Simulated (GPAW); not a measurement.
# Electron bands of MgO₂

MgO₂, trigonal, space group R3̄m (No. 166), a = 3.210 Å and c = 10.482 Å. The plot shows bands taken from an LDA calculation by GPAW (a plane-wave cutoff of 600 eV). Dots are the computed points. Zero is the top of the valence band.

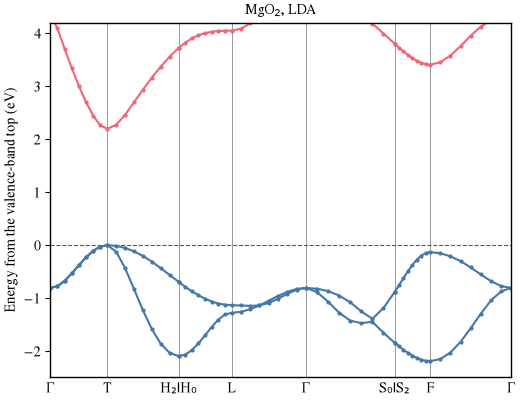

## Questions

1. Where on the path does the valence band peak?
2. Where is the bottom of the conduction band?
3. Is the gap on this path direct, and how large is it?

## Answers

1. At T.
2. At T.
3. Direct, 2.20 eV.

LDA as a rule gives too small a gap, so the measured one is probably larger. The structure is taken as given: this run doesn't tell whether it is the form that the compound takes at room conditions.

Wall times in the study that this comes from, which may hold more runs than are used here (GPAW, LDA, MgO2, 3 atoms, cutoff 600 eV), all on 4 MPI ranks of Arm Neoverse V2, shared host:

| run | k-mesh | wall time |
| --- | --- | --- |
| SCF | 8×8×8 | 8.4 s |
| bands | – | 7 s |

Each time is that of one step. Some steps read the files of earlier runs, which need not all be listed here.
